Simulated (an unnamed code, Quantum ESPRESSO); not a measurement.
# GaN (Fm-3m): what a setting does to the phonons

Wanted: convergence of the phonon frequencies of GaN (Fm-3m).

Main program and level: Quantum ESPRESSO 7.5; DFT LDA, scalar-relativistic, plane waves, GBRV ultrasoft pseudopotentials.

## (1) Set-up

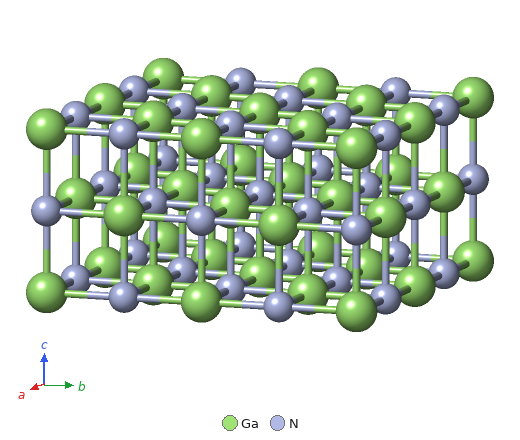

Start, viewed slightly off an axis; gallium green, nitrogen light blue. 2×2×1 cells are drawn. This picture shows the conventional cell, with its axes. Some periodic images of atoms are drawn too.

Coordinates:

```cif
data_structure
_symmetry_space_group_name_H-M 'Fm-3m'
_symmetry_Int_Tables_number 225
_cell_length_a 4.2705
_cell_length_b 4.2705
_cell_length_c 4.2705
_cell_angle_alpha 90.000
_cell_angle_beta 90.000
_cell_angle_gamma 90.000
_cell_volume 77.88
loop_
_atom_site_label
_atom_site_type_symbol
_atom_site_symmetry_multiplicity
_atom_site_Wyckoff_symbol
_atom_site_fract_x
_atom_site_fract_y
_atom_site_fract_z
_atom_site_occupancy
Ga1 Ga 4 a 0.00000 0.00000 0.00000 1
N1 N 4 b 0.00000 0.50000 0.00000 1
```

## (2) A first look

Before anything dear is run, a loose run with smearing shows whether this is a metal and how far the cell is from rest.

Contents of probe.in:

```
 &control
    calculation='scf',
    prefix='x',
    outdir='./tmp',
    pseudo_dir='./pseudo',
    tprnfor=.true.,
    tstress=.true.,
    verbosity='high',
 /
 &system
    ibrav=0,
    nat=2,
    ntyp=2,
    ecutwfc=45.0,
    ecutrho=270.0,
    occupations='smearing',
    smearing='gaussian',
    degauss=0.01,
 /
 &electrons
    conv_thr=1.0d-07,
    mixing_beta=0.7,
    electron_maxstep=100,
 /
ATOMIC_SPECIES
 Ga     69.7230  Ga.upf
 N      14.0070  N.upf
CELL_PARAMETERS angstrom
    -2.135235000    0.000000000    2.135235000
     0.000000000    2.135235000    2.135235000
    -2.135235000    2.135235000    0.000000000
ATOMIC_POSITIONS crystal
 Ga     0.000000000   0.000000000   0.000000000
 N      0.500000000   0.500000000   0.500000000
K_POINTS automatic
 8 8 8 0 0 0
```

On the command line:

```
$ OMP_NUM_THREADS=1 mpirun -n 4 pw.x -nk 4 -in probe.in > probe.out
```

Output:

```text
[banners, grids, parts of the stress and lines that vanish by symmetry left out]
Program PWSCF v.7.5
     Message from routine setup:
     using ibrav=0 with symmetry is DISCOURAGED, use correct ibrav instead
[...]
kinetic-energy cutoff     =      45.0000  Ry
     charge density cutoff     =     270.0000  Ry
     scf convergence threshold =      1.0E-07
[...]
Exchange-correlation= SLA  PZ   NOGX NOGC
                           (   1   1   0   0   0   0   0)
[...]
48 Sym. Ops., with inversion, found
[...]
(     0          1          0      )
                  (     0          0          1      )
[...]
(  0.0000000  1.0000000  0.0000000 )
                  ( -0.0000000 -0.0000000  1.0000000 )
[...]
(     1          0         -1      )
                  (     0          0         -1      )
[...]
( -0.0000000 -1.0000000 -0.0000000 )
[...]
(     0          1         -1      )
                  (     0          1          0      )
[...]
( -1.0000000  0.0000000  0.0000000 )
                  (  0.0000000  1.0000000 -0.0000000 )
[...]
number of k points=    29  Gaussian smearing, width (Ry)=  0.0100
[...]
End of self-consistent calculation
[...]
the Fermi energy is    13.8353 ev
!    total energy              =    -435.14803746 Ry
[...]
convergence has been achieved in   8 iterations
[...]
atom    1 type  1   force =    -0.00000000    0.00000000    0.00000000
     atom    2 type  2   force =     0.00000000    0.00000000    0.00000000
[...]
Total force =     0.000000     Total SCF correction =     0.000000
[...]
total   stress  (Ry/bohr**3)                   (kbar)     P=     -139.37
[...]
XML data file, charge density, pseudopotentials, collected wavefunctions

   JOB DONE.
```

It took 1.9 s on 4 MPI ranks of Arm Neoverse V2, shared host.

Read from the output:

```yaml
volume_per_atom: 9.735 Å³
pressure: -13.94 GPa
gap_on_the_k_mesh: 0.2136 eV
```

A gap of 0.21 eV on this mesh is too small to trust, so smearing is kept; the start stands at -14 GPa.

## (3) Relaxation

The harmonic expansion starts where the forces on the atoms vanish, and stress shifts the frequencies, so cell and atoms are relaxed with tight thresholds.

Contents of relax.in:

```
 &control
    calculation='vc-relax',
    prefix='x',
    outdir='./tmp',
    pseudo_dir='./pseudo',
    tprnfor=.true.,
    tstress=.true.,
    forc_conv_thr=2.0d-05,
    etot_conv_thr=1.0d-07,
    nstep=40,
 /
 &system
    ibrav=0,
    nat=2,
    ntyp=2,
    ecutwfc=45.0,
    ecutrho=270.0,
    occupations='smearing',
    smearing='gaussian',
    degauss=0.002,
 /
 &electrons
    conv_thr=1.0d-11,
    mixing_beta=0.7,
    electron_maxstep=100,
 /
 &ions
 /
 &cell
    press_conv_thr=0.1,
 /
ATOMIC_SPECIES
 Ga     69.7230  Ga.upf
 N      14.0070  N.upf
CELL_PARAMETERS angstrom
    -2.135235000    0.000000000    2.135235000
     0.000000000    2.135235000    2.135235000
    -2.135235000    2.135235000    0.000000000
ATOMIC_POSITIONS crystal
 Ga     0.000000000   0.000000000   0.000000000
 N      0.500000000   0.500000000   0.500000000
K_POINTS automatic
 12 12 12 0 0 0
```

On the command line:

```
$ OMP_NUM_THREADS=1 mpirun -n 4 pw.x -nk 4 -in relax.in > relax.out
```

Output:

```text
[banners, grids, parts of the stress and lines that vanish by symmetry left out]
[banner, memory and clock lines left out]
Program PWSCF v.7.5

[...]
kinetic-energy cutoff     =      45.0000  Ry
     charge density cutoff     =     270.0000  Ry
     scf convergence threshold =      1.0E-11
[...]
energy convergence thresh.=      1.0E-07
     force convergence thresh. =      2.0E-05
     press convergence thresh. =      1.0E-01
     Exchange-correlation= SLA  PZ   NOGX NOGC
                           (   1   1   0   0   0   0   0)
[...]
48 Sym. Ops., with inversion, found
[...]
number of k points=    72  Gaussian smearing, width (Ry)=  0.0020
[...]
End of self-consistent calculation
[...]
the Fermi energy is    13.7883 ev
!    total energy              =    -435.14815173 Ry
[...]
convergence has been achieved in  11 iterations
[...]
atom    1 type  1   force =     0.00000000   -0.00000000    0.00000000
     atom    2 type  2   force =    -0.00000000    0.00000000   -0.00000000
     Total force =     0.000000     Total SCF correction =     0.000000
[...]
total   stress  (Ry/bohr**3)                   (kbar)     P=     -136.41
[...]
number of bfgs steps    =   0
[...]
CELL_PARAMETERS (angstrom)
[...]
ATOMIC_POSITIONS (crystal)
Ga               0.0000000000        0.0000000000       -0.0000000000
N                0.5000000000        0.5000000000        0.5000000000
[...]
New effective cutoffs (rho, wfc):  281.44   47.13
[...]
End of self-consistent calculation
[...]
the Fermi energy is    15.3074 ev
!    total energy              =    -435.15191372 Ry
[...]
convergence has been achieved in   7 iterations
[...]
atom    1 type  1   force =    -0.00000000   -0.00000000   -0.00000000
     atom    2 type  2   force =     0.00000000    0.00000000    0.00000000
     Total force =     0.000000     Total SCF correction =     0.000000
[...]
total   stress  (Ry/bohr**3)                   (kbar)     P=       22.55
[...]
number of bfgs steps    =   1
[...]
CELL_PARAMETERS (angstrom)
[...]
ATOMIC_POSITIONS (crystal)
Ga               0.0000000000       -0.0000000000       -0.0000000000
N                0.5000000000        0.5000000000        0.5000000000
[...]
New effective cutoffs (rho, wfc):  279.63   46.83
[...]
End of self-consistent calculation
[...]
the Fermi energy is    15.0378 ev
!    total energy              =    -435.15199823 Ry
[...]
convergence has been achieved in   7 iterations
[...]
atom    1 type  1   force =     0.00000000    0.00000000    0.00000000
     atom    2 type  2   force =     0.00000000    0.00000000    0.00000000
     Total force =     0.000000     Total SCF correction =     0.000000
[...]
total   stress  (Ry/bohr**3)                   (kbar)     P=       -2.64
[...]
number of bfgs steps    =   2
[...]
CELL_PARAMETERS (angstrom)
[...]
ATOMIC_POSITIONS (crystal)
[...]
New effective cutoffs (rho, wfc):  279.82   46.86
[...]
End of self-consistent calculation
[...]
the Fermi energy is    15.0631 ev
!    total energy              =    -435.15199938 Ry
[...]
convergence has been achieved in   6 iterations
[...]
atom    1 type  1   force =    -0.00000000   -0.00000000    0.00000000
     atom    2 type  2   force =     0.00000000   -0.00000000    0.00000000
     Total force =     0.000000     Total SCF correction =     0.000000
[...]
total   stress  (Ry/bohr**3)                   (kbar)     P=       -0.05
[...]
number of bfgs steps    =   3
[...]
small trust_radius: resetting bfgs history
[...]
CELL_PARAMETERS (angstrom)
[...]
ATOMIC_POSITIONS (crystal)
[...]
New effective cutoffs (rho, wfc):  279.82   46.86
[...]
End of self-consistent calculation
[...]
the Fermi energy is    15.0636 ev
!    total energy              =    -435.15199938 Ry
[...]
convergence has been achieved in   4 iterations
[...]
atom    1 type  1   force =     0.00000000   -0.00000000    0.00000000
     atom    2 type  2   force =    -0.00000000   -0.00000000    0.00000000
     Total force =     0.000000     Total SCF correction =     0.000000
[...]
total   stress  (Ry/bohr**3)                   (kbar)     P=        0.03
[...]
bfgs converged in   5 scf cycles and   4 bfgs steps
[...]
End of BFGS Geometry Optimization
     Final enthalpy           =    -435.1519993810 Ry
     File ./tmp/x.bfgs deleted, as requested
[...]
CELL_PARAMETERS (angstrom)
[...]
ATOMIC_POSITIONS (crystal)
Ga               0.0000000000       -0.0000000000       -0.0000000000
N                0.5000000000        0.5000000000        0.5000000000
[...]
Final scf calculation at the relaxed structure.
[...]
kinetic-energy cutoff     =      45.0000  Ry
     charge density cutoff     =     270.0000  Ry
     scf convergence threshold =      1.0E-13
[...]
press convergence thresh. =      1.0E-01
     Exchange-correlation= SLA  PZ   NOGX NOGC
                           (   1   1   0   0   0   0   0)
[...]
48 Sym. Ops., with inversion, found
[...]
number of k points=    72  Gaussian smearing, width (Ry)=  0.0020
[...]
End of self-consistent calculation
[...]
the Fermi energy is    15.0641 ev
!    total energy              =    -435.15148475 Ry
[...]
convergence has been achieved in  12 iterations
[...]
atom    1 type  1   force =    -0.00000000    0.00000000   -0.00000000
     atom    2 type  2   force =     0.00000000   -0.00000000    0.00000000
     Total force =     0.000000     Total SCF correction =     0.000000
[...]
total   stress  (Ry/bohr**3)                   (kbar)     P=       -2.02
[...]
XML data file, charge density, pseudopotentials, collected wavefunctions
```

Elapsed: 14 s, on 4 MPI ranks; 56 s of CPU time.

The steps of the relaxation:

```
step  energy less that of the first step (eV)  largest force (eV/Å)  pressure (GPa)  volume (Å³)
   1                                   0.0000                0.0000          -13.64        19.47
   2                                  -0.0512                0.0000            2.25        18.15
   3                                  -0.0523                0.0000           -0.26        18.32
   4                                  -0.0523                0.0000           -0.01        18.31
   5                                  -0.0523                0.0000            0.00        18.30
   6                                  -0.0453                0.0000           -0.20        18.30
```

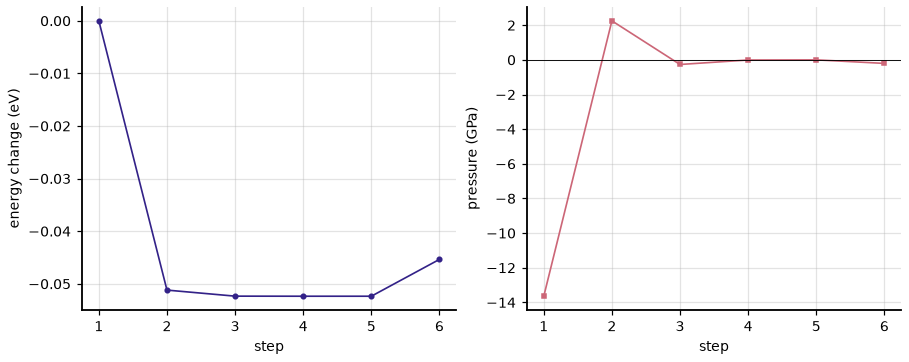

Energy and pressure along the relaxation.

| conventional cell, symmetrised | before | after | change |
| --- | --- | --- | --- |
| a (Å) | 4.270 | 4.184 | -2.0 % |
| b (Å) | 4.270 | 4.184 | -2.0 % |
| c (Å) | 4.270 | 4.184 | -2.0 % |
| volume (Å³/atom) | 9.74 | 9.15 | -6.0 % |

Final coordinates:

```cif
data_structure
_symmetry_space_group_name_H-M 'P 1'
_symmetry_Int_Tables_number 1
_cell_length_a 2.9582
_cell_length_b 2.9582
_cell_length_c 2.9582
_cell_angle_alpha 60.000
_cell_angle_beta 60.000
_cell_angle_gamma 60.000
_cell_volume 18.30
loop_
_atom_site_label
_atom_site_type_symbol
_atom_site_fract_x
_atom_site_fract_y
_atom_site_fract_z
_atom_site_occupancy
Ga1 Ga 0.00000 0.00000 0.00000 1
N2 N 0.50000 0.50000 0.50000 1
```

The last row of the table of steps is pw.x's closing run on a basis chosen anew for the final cell, so its energy can jump.

This step gave:

* volume per atom: 9.152 Å³
* pressure: -0.2020 GPa
* gap on the k-mesh: 0.5731 eV

The volume changes by -6.0 % from the cell with which this run began.

## (4) Ground state

The response is built on this ground state, so it is converged far tighter than an energy would need. Smearing stays on, as the first look found no gap above 0.3 eV.

Contents of scf.in:

```
 &control
    calculation='scf',
    prefix='x',
    outdir='./tmp',
    pseudo_dir='./pseudo',
    tprnfor=.true.,
    tstress=.true.,
 /
 &system
    ibrav=0,
    nat=2,
    ntyp=2,
    ecutwfc=45.0,
    ecutrho=270.0,
    occupations='smearing',
    smearing='gaussian',
    degauss=0.002,
 /
 &electrons
    conv_thr=1.0d-12,
    mixing_beta=0.7,
    electron_maxstep=100,
 /
ATOMIC_SPECIES
 Ga     69.7230  Ga.upf
 N      14.0070  N.upf
CELL_PARAMETERS angstrom
    -2.091751626    0.000000000    2.091751626
     0.000000000    2.091751626    2.091751626
    -2.091751626    2.091751626    0.000000000
ATOMIC_POSITIONS crystal
 Ga     0.000000000   0.000000000   0.000000000
 N      0.500000000   0.500000000   0.500000000
K_POINTS automatic
 12 12 12 0 0 0
```

On the command line:

```
$ OMP_NUM_THREADS=1 mpirun -n 4 pw.x -nk 4 -in scf.in > scf.out
```

Output:

```text
[banners, grids, parts of the stress and lines that vanish by symmetry left out]
[banner, memory and clock lines left out]
Program PWSCF v.7.5

[...]
kinetic-energy cutoff     =      45.0000  Ry
     charge density cutoff     =     270.0000  Ry
     scf convergence threshold =      1.0E-12
[...]
Exchange-correlation= SLA  PZ   NOGX NOGC
                           (   1   1   0   0   0   0   0)
[...]
48 Sym. Ops., with inversion, found
[...]
number of k points=    72  Gaussian smearing, width (Ry)=  0.0020
[...]
End of self-consistent calculation
[...]
the Fermi energy is    15.0642 ev
!    total energy              =    -435.15148475 Ry
[...]
convergence has been achieved in  10 iterations
[...]
atom    1 type  1   force =    -0.00000000   -0.00000000    0.00000000
     atom    2 type  2   force =     0.00000000    0.00000000   -0.00000000
     Total force =     0.000000     Total SCF correction =     0.000000
[...]
total   stress  (Ry/bohr**3)                   (kbar)     P=       -1.98
[...]
XML data file, charge density, pseudopotentials, collected wavefunctions
```

Elapsed: 3.6 s, on 4 MPI ranks; 14 s of CPU time.

Read from the output:

```
pressure : -0.1980 GPa
```

The cell stands at -0.20 GPa, close enough for phonons.

(Continued in part 2 of 4.)

[Host names and launcher messages were left out of these logs when they were recorded.]

[Logs are printed without paths, hosts, clocks, repeated set-up lines and the standing remarks that a program may print on its own settings, such as how far it seeks lower states.]

[Hosts, paths, dates, database ids (printed as entryN), source tags and the programs' standing remarks are cut or masked in the printed files.]
